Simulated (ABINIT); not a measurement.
# Band structure of BiBrO

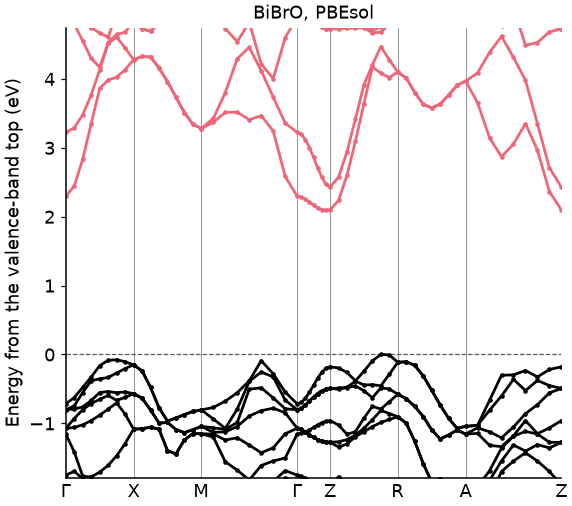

BiBrO (space group P4/nmm, No. 129), with a = 3.916 Å and c = 8.077 Å. The plot shows bands computed with PBEsol in ABINIT (a plane-wave cutoff of 1143 eV). Dots are the computed points. Zero is the top of the valence band.

Along this path the valence-band top lies between R and Z (about 25 % of the way from R) and the conduction-band bottom between Z and Γ (about 13 % of the way from Z). That makes an indirect gap of 2.10 eV. Vertical transitions start at 2.28 eV, at Z. Gaps from PBEsol tend to fall short of measured ones, often by a third or more. The run leaves out spin–orbit coupling, which for Bi splits and shifts bands noticeably.

Wall times in the study that this comes from, which may hold more runs than are used here (ABINIT, PBEsol, BiBrO, 6 atoms, cutoff 42 Ha), all on 4 MPI ranks of Intel Xeon Platinum 8259CL at 2.50GHz (Skylake/Cascade Lake), shared host:

| run | k-mesh | wall time |
| --- | --- | --- |
| SCF | 6×6×4 | 6.6 min |
| bands | – | 6.7 min |

Each time is that of one step. Some steps read the files of earlier runs, which need not all be listed here.
